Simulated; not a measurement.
# A point defect in BN: what the electrons do

Supercell: a = 7.69 Å, b = 7.69 Å, c = 7.69 Å, α = 60.00°, β = 60.00°, γ = 60.00°.

Level of theory: DFT PBE, scalar-relativistic, plane waves, PAW.

Core electrons are frozen (PAW), so the maps are meaningful between the atoms, not at the nuclei.

Part 1: The defect

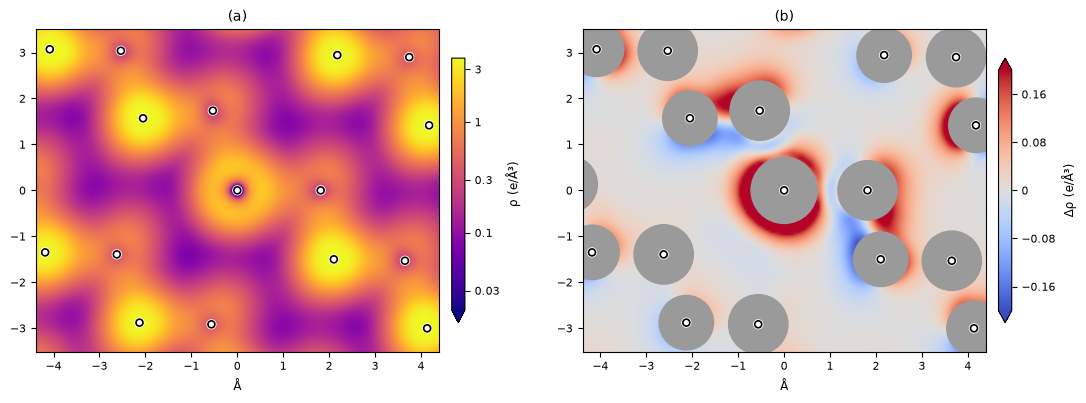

A point defect in BN, in a 54-site supercell (relaxed): (a) valence pseudo-density and (b) its difference from the perfect crystal, on a plane through the defect site (centre) and two of its neighbours; periodic copies of the defect may show near the edges. Circles mark nuclei; grey discs cover the cores in (b).

Host space group F-43m; k mesh 2×2×2, Gaussian smearing of 0.05 eV; spin-polarised. The host cell comes from a database of computed structures, not from a measurement. Periodic copies of the defect are only 7.7 Å apart, so its states may overlap. The defect started at one place with small seeded moments; other sites and spin states weren't tried.

Question: Which defect is it: interstitial Li, Cl on a nitrogen site or a nitrogen vacancy?

Answer: Cl on a nitrogen site: the site holds an atom whose density differs from that of its host twins. Counted by group (filled d shells left out), the cell holds 2 valence electrons more than the perfect one, and no moment.

Part 2: States near the Fermi level

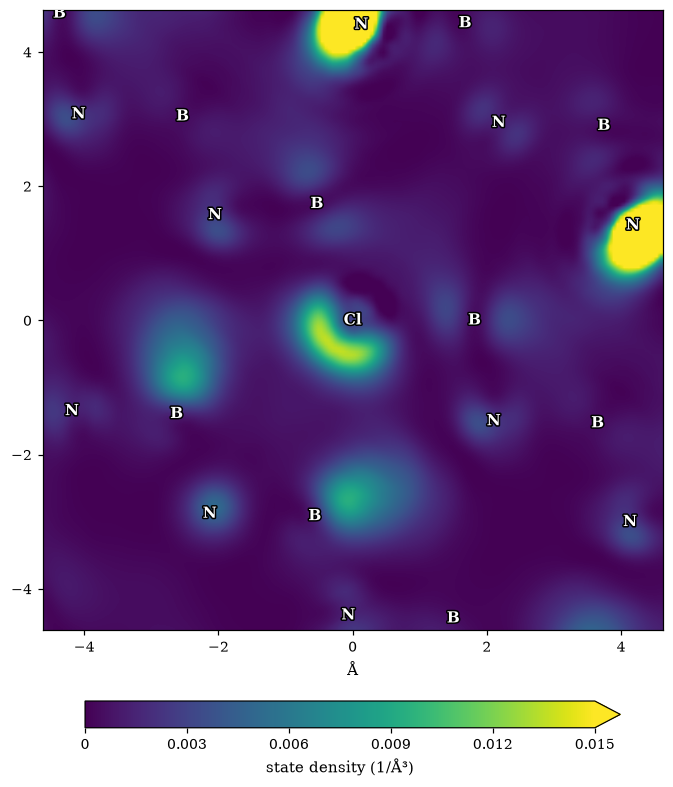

Cl on a nitrogen site in BN (54-site supercell, relaxed). Density of the Kohn–Sham states between −1.69 and −0.89 eV from the Fermi level (set midway between the highest filled and lowest empty level), scaled to one electron: a map on a plane through the defect site (centre) and two of its neighbours; periodic copies of the defect may show near the edges.

Question: Is this a localised defect state, and where does it sit?

Answer: The summed density of these states sits mostly on a few atoms away from the site: under 10 % lies on the four atoms within 1.9 Å of the site, out of 54. The largest shares are on one B atom 2.2 Å from the site (15 %), one B atom 3.6 Å from the site (10 %), one N atom 2.5 Å from the site (10 %) and two N atoms 4.4 Å from the site (15 % together).
Shares are sums over atomic cells sized by the Bader volumes.
Projected on a minimal set of atomic orbitals, a measure other than the cells, its character is B 2p (55 %), N 2p (25 %) and N 2s (10 %).
The window holds 2 spin-orbitals, filled.
The perfect supercell's gap on this k mesh is 4.5 eV (semilocal functionals narrow gaps, and a coarse mesh can miss the band edges).

Part 3: Changing the charge

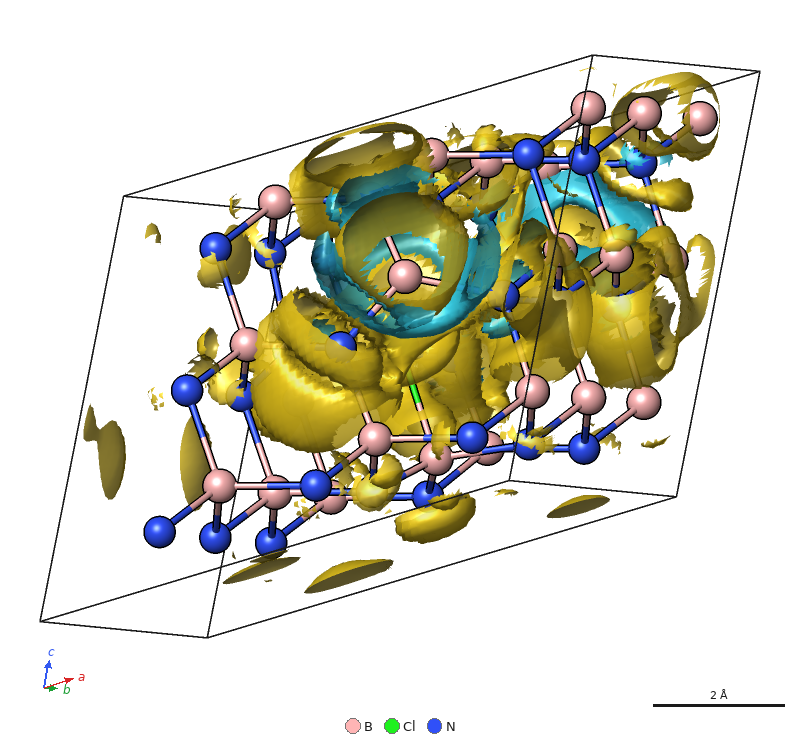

Cl on a nitrogen site in BN (54-site supercell, charge +1 at the neutral defect's positions). Change of density from the neutral defect, for each electron removed, positive where density is lost: yellow surfaces at +0.005 and cyan ones at −0.005 1/Å³, in the supercell (defect at the centre) seen at an oblique angle (the regions close to the nuclei are left out). Cores are masked to 0.7 Å (B), 0.7 Å (Cl) and 0.6 Å (N).

Host space group F-43m; k mesh 2×2×2, Gaussian smearing of 0.05 eV; spin-polarised; the charge is compensated by a uniform background, with no correction for the cell's size. The host cell comes from a database of computed structures, not from a measurement. Periodic copies of the defect are only 7.7 Å apart, so its states may overlap. The defect started at one place with small seeded moments; other sites and spin states weren't tried.

Question: Where does the charge come from or go?

Answer: The map is the change of the whole density, so it holds the host's screening as well as the carrier: about 15 % of it stands above the even share that like atoms far from the site hold, and under 10 % lies on the four atoms within 1.9 Å of the site, out of 54. The largest shares are on one B atom 2.2 Å from the site (under 10 %), two N atoms 2.5 Å from the site (10 % together) and two N atoms 4.4 Å from the site (10 % together). Shares are sums over atomic cells sized by the Bader volumes. The moment goes from 0.0 to 1.0 μB. The moment changes by about one μB, so the electron removed is of one spin; this alone doesn't say whether it belongs to the defect or to a host band.

Run times: 5.1 min (neutral defect), 2.1 s (perfect supercell), 18 s (state densities) and 6 min (charged defect), on 4 threads of Intel(R) Xeon(R) Platinum 8259CL CPU @ 2.50GHz (Skylake/Cascade Lake), on a shared host.
